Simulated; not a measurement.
# Foreign atoms in CaO: formation energies and levels

Foreign atoms in CaO (Fm3̄m): Sn on a Ca site (Sn_Ca); In on a Ca site (In_Ca); B on a Ca site (B_Ca); Al on a Ca site (Al_Ca); Ni on a Ca site (Ni_Ca); Cs on a Ca site (Cs_Ca). All were run with r²SCAN. Each line is the lowest formation energy of one defect, its slope the charge, its dots the transition levels. Chemical potentials are those of the pure elements.

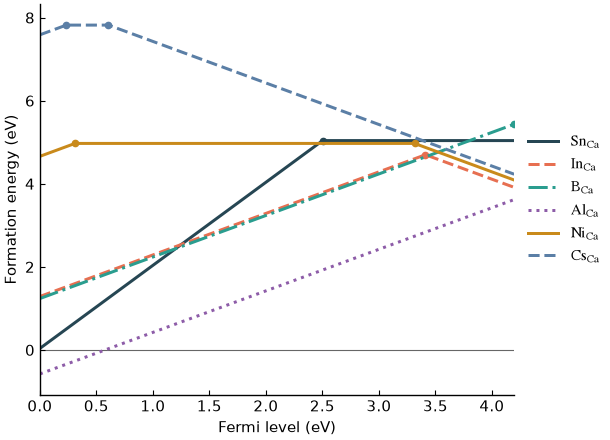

Al_Ca is a donor for every position of the Fermi level in the gap. In_Ca and Ni_Ca can act either way, depending on the Fermi level.

| defect | charge states | transition levels above the valence edge (eV) |
| --- | --- | --- |
| Sn_Ca | +2 to 0 | +2/0 at 2.50 |
| In_Ca | +1 to −1 | +1/−1 at 3.41 |
| B_Ca | +1 to −1 | +1/−1 at 4.19 |
| Al_Ca | +1 to −1 | none, +1 throughout |
| Ni_Ca | +1 to −1 | +1/0 at 0.31 and 0/−1 at 3.32 |
| Cs_Ca | +1 to −1 | +1/0 at 0.23 and 0/−1 at 0.61 |

Charged states carry finite-size corrections of up to 0.83 eV. Levels within about 0.2 eV of a band edge can't be told from shallow ones in a cell of 54 atoms. The gap is 4.20 eV in r²SCAN, as a rule still less than the measured one. Compounds of the foreign elements can set lower chemical potentials, which raises each defect's energy by an amount of its own and leaves its levels alone; so compare slopes and levels rather than heights.

Values given without a source come from calculations.

Measured cost of this study's runs, whether or not they are used above, on shared hosts:

| run | level | formula | atoms | charge | k-mesh | cutoff | hardware | runs | wall time |
| --- | --- | --- | --- | --- | --- | --- | --- | --- | --- |
| relaxation of atoms | r2SCAN, spin-polarised | various | 54 | -1 to +1 | 1×1×1 | 500 eV | 4 threads of Arm Neoverse V1 | 10 | 3.7 to 21 min each |
| relaxation of atoms | r2SCAN | various | 54 | -1 to +2 | 1×1×1 | 500 eV | 4 threads of Arm Neoverse V1 | 9 | 88 s to 6.7 min each |
| SCF and bands | r2SCAN | CaO | 2 | 0 | 3×3×3 to 6×6×6 | 500 eV | 4 threads of Arm Neoverse V1 | 10 | 1.1 to 1.5 s each |
| SCF and fields at the nuclei, from a saved state | r2SCAN, spin-polarised | various | 54 | -1 to +1 | 2×2×2 | 500 eV | 4 threads of Arm Neoverse V1 | 10 | 3.8 to 5.7 min each |
| SCF, from a saved state | r2SCAN | various | 54 | -1 to +2 | 2×2×2 | 500 eV | 4 threads of Arm Neoverse V1 | 15 | 94 s to 3.2 min each |
| place-levels (post-processing) | r2SCAN | various | 54 | 0 | – | – | 4 threads of Arm Neoverse V1 | 5 | 0.32 to 0.59 s each |
| SCF, from a saved state | r2SCAN, spin-polarised | Ca26InO27; Ca26BO27; Ca26AlO27 | 54 | 0 | 2×2×2 | 500 eV | 4 threads of Arm Neoverse V1 | 7 | 4.1 to 5.2 min each |
| relaxation of atoms | r2SCAN | CsCa26O27 | 54 | -1 to +1 | 1×1×1 | 500 eV | 4 threads of Arm Neoverse V2 | 2 | 78 s to 2.6 min each |
| relaxation of atoms | r2SCAN, spin-polarised | CsCa26O27 | 54 | 0 to +1 | 1×1×1 | 500 eV | 4 threads of Arm Neoverse V2 | 2 | 5 to 7.2 min each |
| SCF and bands | r2SCAN | CaO | 2 | 0 | 3×3×3 to 6×6×6 | 500 eV | 4 threads of Arm Neoverse V2 | 2 | 0.96 to 1.2 s each |
| SCF, from a saved state | r2SCAN | CsCa26O27 | 54 | -1 to +1 | 2×2×2 | 500 eV | 4 threads of Arm Neoverse V2 | 2 | 94 s to 1.9 min each |
| SCF, from a saved state | r2SCAN, spin-polarised | CsCa26O27 | 54 | 0 | 2×2×2 | 500 eV | 4 threads of Arm Neoverse V2 | 3 | 5 to 6.6 min each |
| SCF and fields at the nuclei, from a saved state | r2SCAN, spin-polarised | CsCa26O27 | 54 | 0 to +1 | 2×2×2 | 500 eV | 4 threads of Arm Neoverse V2 | 2 | 3.9 to 5.2 min each |
| place-levels (post-processing) | r2SCAN | CsCa26O27 | 54 | 0 | – | – | 4 threads of Arm Neoverse V2 | 1 | 0.38 s |

Each time is that of one step. Some steps read the files of earlier runs, which need not all be listed here.
